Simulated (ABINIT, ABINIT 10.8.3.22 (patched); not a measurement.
# BeTe (F-43m): changed settings of a GW run in ABINIT

What do changed inputs do to GW on BeTe (F-43m)?

Program: ABINIT 10.8.3.22 (patched build). Level of theory: PBE and many-body steps on it, plane waves. Results are calculated unless marked as measured.

The database entry behind the starting cell differs from later determinations by our own check (an axis about 1.5 % short against later determinations), so it need not match the best structure at ambient conditions.

### Step 1. The starting structure

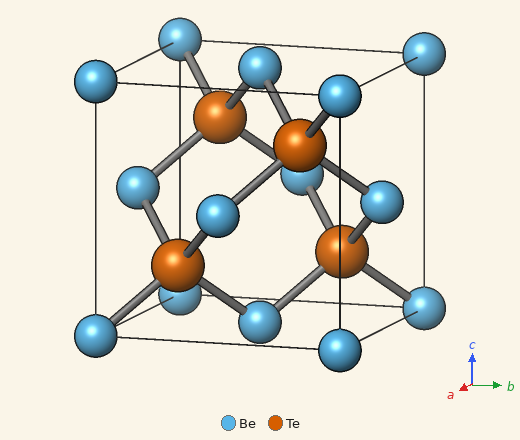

Start, viewed slightly off an axis; beryllium blue, tellurium orange. This picture shows the conventional cell, with its axes. Bonds to atoms that aren't drawn are left out. Some periodic images of atoms are drawn too.

The cell and positions come from the Crystallography Open Database and are kept as given unless a step says otherwise. Spin-orbit coupling is left out unless a step names it.

### Step 2. Screening, 4×4×4 mesh, 24 bands, screening to 87.1 eV

This step: ABINIT 10.8.3.22 (patched build); RPA screening on PBE, plane waves, norm-conserving pseudopotentials.

The RPA dielectric matrix is built and inverted for each q.

run.abi reads:

```
acell 3*1.0 Angstrom
rprim 
  0.000000000000 2.770000000000 2.770000000000
  2.770000000000 0.000000000000 2.770000000000
  2.770000000000 2.770000000000 -0.000000000000
ntypat 2
znucl 4 52
natom 2
typat 1 2
xred 
  0.000000000000 0.000000000000 0.000000000000
  0.250000000000 0.250000000000 0.250000000000
pp_dirpath "pseudos"
pseudos "Be.upf, Te.upf"
ecut 38
ngkpt 4 4 4
nshiftk 1
shiftk 0 0 0
kptopt 1
chksymbreak 0
istwfk *1
occopt 1
irdwfk 1
optdriver 3
nband 24
ecuteps 3.2
inclvkb 2
awtr 1
symchi 1
indata_prefix "in"
outdata_prefix "out"
tmpdata_prefix "tmp"
```

The run is started by

```bash
$ abinit run.abi > log
```

The log of the run:

```text
.Version 10.8.3.22 of ABINIT. v10.8.2 released Aug 2026.

 Symmetries : space group F-4 3 m (#216); Bravais cF (face-center cubic)
[... echo of the input left out ...]
== DATASET  1 ==================================================================
-   mpi_nproc: 1, omp_nthreads: -1 (-1 if OMP is not activated)

--- !DatasetInfo
iteration_state: {dtset: 1, }
dimensions: {natom: 2, nkpt: 8, mband: 24, nsppol: 1, nspinor: 1, nspden: 1, mpw: 3250, }
cutoff_energies: {ecut:  38.0, pawecutdg:  -1.0, }
electrons: {nelect:   2.00000000E+01, charge:   0.00000000E+00, occopt:   1.00000000E+00, tsmear:   1.00000000E-02, }

 SCREENING: Calculation of the susceptibility and dielectric matrices

 Based on a program developped by R.W. Godby, V. Olevano, G. Onida, and L. Reining.
 Incorporated in ABINIT by V. Olevano, G.-M. Rignanese, and M. Torrent.
.Using double precision arithmetic ; gwpc =  8

[... cell and pseudopotentials left out ...]
--------------------------------------------------------------------------------

 ==== K-mesh for the wavefunctions ====
 Number of points in the irreducible wedge :     8
[... list of points left out ...]
 Together with 24 symmetry operations and time-reversal symmetry
 yields    64 points in the full Brillouin Zone.

 ==== Q-mesh for the screening function ====
 Number of points in the irreducible wedge :     8
[... list of points left out ...]
 Together with 24 symmetry operations and time-reversal symmetry
 yields    64 points in the full Brillouin Zone.

 setmesh: FFT mesh size selected  =    27x   27x   27
          total number of points  =        19683

 vcoul_init : cutoff-mode = AUXILIARY_FUNCTION
 q-points for optical limit:   1
     1)      0.000010    0.000020    0.000030

- screening: taking advantage of time-reversal symmetry
- Maximum band index for partially occupied states nbvw = 10
- Remaining bands to be divided among processors   nbcw = 14
- Number of bands treated by each node ~14

 Number of electrons calculated from density =   20.0000; Expected =   20.0000
 average of density, n =  0.069721
 r_s =    1.5072
 omega_plasma =   25.4705 [eV]

 calculating chi0 at frequencies [eV] :
  1    0.000000E+00    0.000000E+00
  2    0.000000E+00    2.547051E+01

--------------------------------------------------------------------------------
  q-point number  1        q = ( 0.000000, 0.000000, 0.000000) [r.l.u.]
--------------------------------------------------------------------------------
[... chi0 elements left out ...]
 For q-point:  0.000010 0.000020 0.000030
  dielectric constant =   9.0788
  dielectric constant without local fields =  10.3533

  Average fulfillment of the sum rule on Im[epsilon] for q-point    1 :     23.95  [%]
[... wings left out ...]
  q-point number  2        q = ( 0.250000, 0.000000, 0.000000) [r.l.u.]
--------------------------------------------------------------------------------
[... chi0 elements left out ...]
  Average fulfillment of the sum rule on Im[epsilon] for q-point    2 :     44.94  [%]

 [... 6 further q-points ...]
```

Wall time 8.6 s (1 MPI rank of Arm Neoverse V1, shared host); peak memory 0.2 GiB.

Numbers from this step:

```
ε∞ with local fields, on this mesh, along the program's q direction : 9.079
the same without local fields                                       : 10.35
plasma frequency                                                    : 25.47 eV
plane waves in the screening matrix                                 : 65
```

Local fields lower ε∞ by 12 %. On a Γ-centred mesh this coarse the value itself is usually too large, while a short band sum pulls it down.

### Step 3. Base

The self-energy is evaluated for the states that the input lists, and the levels follow from it, in one-shot runs by the linearised quasiparticle equation.

This step: G0W0 on PBE, plane waves, norm-conserving pseudopotentials.

run.abi: that of step 2 with these lines changed.

```diff
@@ -23,8 +23,17 @@
 irdwfk 1
-optdriver 3
+optdriver 4
 nband 24
+gwcalctyp 0
+ecutsigx 38
+symsigma 1
+nkptgw 2
+kptgw 
+  0.0000000000 0.0000000000 0.0000000000
+  0.5000000000 0.5000000000 0.0000000000
+bdgw 
+  8 13
+  9 12
 ecuteps 3.2
-inclvkb 2
-awtr 1
-symchi 1
+irdscr 1
+ppmodel 1
 indata_prefix "in"
```

The run is started by

```bash
$ abinit run.abi > log
```

The log of the run:

```text
.Version 10.8.3.22 of ABINIT. v10.8.2 released Aug 2026.

 Symmetries : space group F-4 3 m (#216); Bravais cF (face-center cubic)
[... echo of the input left out ...]
== DATASET  1 ==================================================================
-   mpi_nproc: 1, omp_nthreads: -1 (-1 if OMP is not activated)

--- !DatasetInfo
iteration_state: {dtset: 1, }
dimensions: {natom: 2, nkpt: 8, mband: 24, nsppol: 1, nspinor: 1, nspden: 1, mpw: 3250, }
cutoff_energies: {ecut:  38.0, pawecutdg:  -1.0, }
electrons: {nelect:   2.00000000E+01, charge:   0.00000000E+00, occopt:   1.00000000E+00, tsmear:   1.00000000E-02, }

 SIGMA: Calculation of the GW corrections

 Based on a program developped by R.W. Godby, V. Olevano, G. Onida, and L. Reining.
 Incorporated in ABINIT by V. Olevano, G.-M. Rignanese, and M. Torrent.
.Using double precision arithmetic ; gwpc =  8

[... cell and pseudopotentials left out ...]
--------------------------------------------------------------------------------

 ==== K-mesh for the wavefunctions ====
 Number of points in the irreducible wedge :     8
[... list of points left out ...]
 Together with 24 symmetry operations and time-reversal symmetry
 yields    64 points in the full Brillouin Zone.

 ==== Q-mesh for screening function ====
 Number of points in the irreducible wedge :     8
[... list of points left out ...]
 Together with 24 symmetry operations and time-reversal symmetry
 yields    64 points in the full Brillouin Zone.

 vcoul_init : cutoff-mode = AUXILIARY_FUNCTION
 q-points for optical limit:   1
     1)      0.000010    0.000020    0.000030
 setmesh: FFT mesh size selected  =    45x   45x   45
          total number of points  =        91125

 Number of electrons calculated from density =   20.0000; Expected =   20.0000
 average of density, n =  0.069721
 r_s =    1.5072
 omega_plasma =   25.4705 [eV]

 === KS Band Gaps ===
  >>>> For spin  1
   Minimum direct gap =   3.6059 [eV], located at k-point      :   0.0000  0.0000  0.0000
   Fundamental gap    =   1.8642 [eV], Top of valence bands at :   0.0000  0.0000  0.0000
                                       Bottom of conduction at :   0.5000  0.5000  0.0000
 SIGMA fundamental parameters:
 PLASMON POLE MODEL  1
 number of plane-waves for SigmaX                 3143
 number of plane-waves for SigmaC and W             65
 number of plane-waves for wavefunctions          3143
 number of bands                                    24
 number of independent spin polarizations            1
 number of spinorial components                      1
 number of k-points in IBZ                           8
 number of q-points in IBZ                           8
 number of symmetry operations                      24
 number of k-points in BZ                           64
 number of q-points in BZ                           64
 number of frequencies for dSigma/dE                 9
 frequency step for dSigma/dE [eV]                0.25
 number of omega for Sigma on real axis              0
 max omega for Sigma on real axis  [eV]           0.00
 zcut for avoiding poles [eV]                     0.10

 EPSILON^-1 parameters (SCR file):
 dimension of the eps^-1 matrix on file             65
 dimension of the eps^-1 matrix used                65
 number of plane-waves for wavefunctions          3143
 number of bands                                    24
 number of q-points in IBZ                           8
 number of frequencies                               2
 number of real frequencies                          1
 number of imag frequencies                          1

 matrix elements of self-energy operator (all in [eV])

 Perturbative Calculation

--- !SelfEnergy_ee
iteration_state: {dtset: 1, }
kpoint     : [   0.000,    0.000,    0.000, ]
spin       : 1
KS_gap     :    3.606
QP_gap     :    5.235
Delta_QP_KS:    1.629
data: !SigmaeeData |
     Band     E0 <VxcDFT>   SigX SigC(E0)      Z dSigC/dE  Sig(E)    E-E0       E
        8   4.660 -12.670 -15.430   2.205   0.812  -0.231 -13.121  -0.452   4.208
        9   4.660 -12.670 -15.430   2.205   0.812  -0.231 -13.121  -0.452   4.208
       10   4.660 -12.670 -15.430   2.205   0.812  -0.231 -13.121  -0.452   4.208
       11   8.266 -10.436  -5.766  -3.213   0.808  -0.237  -9.258   1.178   9.444
       12   8.266 -10.436  -5.766  -3.213   0.808  -0.237  -9.258   1.178   9.444
       13   8.266 -10.436  -5.766  -3.213   0.808  -0.237  -9.258   1.178   9.444

--- !SelfEnergy_ee
iteration_state: {dtset: 1, }
kpoint     : [   0.500,    0.500,    0.000, ]
spin       : 1
KS_gap     :    4.687
QP_gap     :    6.009
Delta_QP_KS:    1.322
data: !SigmaeeData |
     Band     E0 <VxcDFT>   SigX SigC(E0)      Z dSigC/dE  Sig(E)    E-E0       E
        9   1.837 -11.441 -14.947   2.745   0.792  -0.263 -12.043  -0.602   1.235
       10   1.837 -11.441 -14.947   2.745   0.792  -0.263 -12.043  -0.602   1.235
       11   6.524  -8.978  -4.985  -3.116   0.821  -0.218  -8.258   0.720   7.244
       12   7.282  -9.759  -5.510  -3.107   0.816  -0.226  -8.828   0.931   8.214

== END DATASET(S) ==============================================================
================================================================================

 -outvars: echo values of variables after computation  --------
           etotal      0.0000000000E+00
            nband          24
             nkpt           8
          spgroup         216
 [... the other variables as echoed above ...]

 Calculation completed.
```

The job ended after 4.2 s (1 MPI rank; peak memory 0.23 GiB).

This step gave:

- G0W0 gap on the points computed: 3.036 eV
- starting gap on the mesh: 1.864 eV
- k of the valence top: 0, 0, 0
- k of the conduction bottom: 0.5, 0.5, 0
- Z at the valence top: 0.812
- Z at the conduction bottom: 0.821
- least direct G0W0 gap on the computed points: 5.236 eV

The gap on the mesh goes from 1.86 eV to 3.04 eV, a correction of +1.17 eV.

### Step 4. Exchange cutoff

run.abi: that of step 3 with these lines changed.

```diff
@@ -26,3 +26,3 @@
 gwcalctyp 0
-ecutsigx 38
+ecutsigx 76
 symsigma 1
```

The run is started by

```bash
$ abinit run.abi > log
```

The log of the run:

```text
.Version 10.8.3.22 of ABINIT. v10.8.2 released Aug 2026.

 Symmetries : space group F-4 3 m (#216); Bravais cF (face-center cubic)
[... echo of the input left out ...]
== DATASET  1 ==================================================================
-   mpi_nproc: 1, omp_nthreads: -1 (-1 if OMP is not activated)

--- !DatasetInfo
iteration_state: {dtset: 1, }
dimensions: {natom: 2, nkpt: 8, mband: 24, nsppol: 1, nspinor: 1, nspden: 1, mpw: 3250, }
cutoff_energies: {ecut:  38.0, pawecutdg:  -1.0, }
electrons: {nelect:   2.00000000E+01, charge:   0.00000000E+00, occopt:   1.00000000E+00, tsmear:   1.00000000E-02, }

 SIGMA: Calculation of the GW corrections

 Based on a program developped by R.W. Godby, V. Olevano, G. Onida, and L. Reining.
 Incorporated in ABINIT by V. Olevano, G.-M. Rignanese, and M. Torrent.
.Using double precision arithmetic ; gwpc =  8

[... cell and pseudopotentials left out ...]
--------------------------------------------------------------------------------

 ==== K-mesh for the wavefunctions ====
 Number of points in the irreducible wedge :     8
[... list of points left out ...]
 Together with 24 symmetry operations and time-reversal symmetry
 yields    64 points in the full Brillouin Zone.

 ==== Q-mesh for screening function ====
 Number of points in the irreducible wedge :     8
[... list of points left out ...]
 Together with 24 symmetry operations and time-reversal symmetry
 yields    64 points in the full Brillouin Zone.

 vcoul_init : cutoff-mode = AUXILIARY_FUNCTION
 q-points for optical limit:   1
     1)      0.000010    0.000020    0.000030
 setmesh: FFT mesh size selected  =    50x   50x   50
          total number of points  =       125000

 Number of electrons calculated from density =   20.0000; Expected =   20.0000
[...]
number of omega for Sigma on real axis              0
 max omega for Sigma on real axis  [eV]           0.00
 zcut for avoiding poles [eV]                     0.10

 EPSILON^-1 parameters (SCR file):
 dimension of the eps^-1 matrix on file             65
 dimension of the eps^-1 matrix used                65
 number of plane-waves for wavefunctions          3143
 number of bands                                    24
 number of q-points in IBZ                           8
 number of frequencies                               2
 number of real frequencies                          1
 number of imag frequencies                          1

 matrix elements of self-energy operator (all in [eV])

 Perturbative Calculation

--- !SelfEnergy_ee
iteration_state: {dtset: 1, }
kpoint     : [   0.000,    0.000,    0.000, ]
spin       : 1
KS_gap     :    3.606
QP_gap     :    5.234
Delta_QP_KS:    1.628
data: !SigmaeeData |
     Band     E0 <VxcDFT>   SigX SigC(E0)      Z dSigC/dE  Sig(E)    E-E0       E
        8   4.660 -12.670 -15.431   2.205   0.812  -0.231 -13.121  -0.452   4.208
        9   4.660 -12.670 -15.431   2.205   0.812  -0.231 -13.121  -0.452   4.208
       10   4.660 -12.670 -15.431   2.205   0.812  -0.231 -13.121  -0.452   4.208
[...]
--- !SelfEnergy_ee
iteration_state: {dtset: 1, }
kpoint     : [   0.500,    0.500,    0.000, ]
spin       : 1
KS_gap     :    4.687
QP_gap     :    6.008
Delta_QP_KS:    1.321
data: !SigmaeeData |
     Band     E0 <VxcDFT>   SigX SigC(E0)      Z dSigC/dE  Sig(E)    E-E0       E
[...]
11   6.524  -8.978  -4.987  -3.116   0.821  -0.218  -8.260   0.718   7.243
       12   7.282  -9.759  -5.514  -3.107   0.816  -0.226  -8.831   0.928   8.210

== END DATASET(S) ==============================================================
================================================================================

 -outvars: echo values of variables after computation  --------
           etotal      0.0000000000E+00
            nband          24
             nkpt           8
          spgroup         216
 [... the other variables as echoed above ...]

 Calculation completed.
```

Run time: 5.2 s. Hardware: 1 MPI rank; peak memory 0.3 GiB.

This step gave:

* G0W0 gap on the points computed: 3.035 eV
* starting gap on the mesh: 1.864 eV
* k of the valence top: 0, 0, 0
* k of the conduction bottom: 0.5, 0.5, 0
* Z at the valence top: 0.812
* Z at the conduction bottom: 0.821
* least direct G0W0 gap on the computed points: 5.234 eV

### Step 5. No symmetry in the self-energy

run.abi: that of step 4 with these lines changed.

```diff
@@ -26,4 +26,4 @@
 gwcalctyp 0
-ecutsigx 76
-symsigma 1
+ecutsigx 38
+symsigma 0
 nkptgw 2
```

The run is started by

```bash
$ abinit run.abi > log
```

The log of the run:

```text
.Version 10.8.3.22 of ABINIT. v10.8.2 released Aug 2026.

 Symmetries : space group F-4 3 m (#216); Bravais cF (face-center cubic)
[... echo of the input left out ...]
== DATASET  1 ==================================================================
-   mpi_nproc: 1, omp_nthreads: -1 (-1 if OMP is not activated)

--- !DatasetInfo
iteration_state: {dtset: 1, }
dimensions: {natom: 2, nkpt: 8, mband: 24, nsppol: 1, nspinor: 1, nspden: 1, mpw: 3250, }
cutoff_energies: {ecut:  38.0, pawecutdg:  -1.0, }
[...]
Band     E0 <VxcDFT>   SigX SigC(E0)      Z dSigC/dE  Sig(E)    E-E0       E
[...]
11   6.524  -8.978  -4.985  -3.116   0.821  -0.218  -8.258   0.720   7.244
       12   7.282  -9.759  -5.510  -3.107   0.816  -0.226  -8.828   0.931   8.214

== END DATASET(S) ==============================================================
================================================================================

 -outvars: echo values of variables after computation  --------
           etotal      0.0000000000E+00
            nband          24
             nkpt           8
          spgroup         216
 [... the other variables as echoed above ...]

 Calculation completed.
```

Wall time 16 s (1 MPI rank); peak memory 0.23 GiB.

This step gave:

```yaml
g0w0_gap_on_the_points_computed: 3.036 eV
starting_gap_on_the_mesh: 1.864 eV
k_of_the_valence_top: 0, 0, 0
k_of_the_conduction_bottom: 0.5, 0.5, 0
least_direct_g0w0_gap_on_the_computed_points: 5.236 eV
```

Against G0W0 in ABINIT (4×4×4 mesh, 24 bands, screening to 87.1 eV, Godby-Needs plasmon pole), the gap moves by +0.000 eV.

(Continued in part 2 of 3.)

[Paths, hosts, dates, memory and timing lines, banners, echoed tables and standing remarks are left out of the program output.]

[Logs are printed without paths, hosts, clocks, repeated set-up lines and the standing remarks that a program may print on its own settings, such as how far it seeks lower states.]

[Runs of the session that timed out or met a known fault of the program may be left out.]

[Hosts, paths, dates, database ids (printed as entryN), source tags and the programs' standing remarks are cut or masked in the printed files.]

[G0W0 gaps are taken among the corrected bands and points alone; a level outside them can change the order at an edge.]

[Where the unnamed code stands beside ABINIT at settings called matched, ABINIT's density can come from a denser mesh and the files from another edition; pairs whose starting gaps differed by over 0.03 eV were left out, so agreement reads better than it is.]
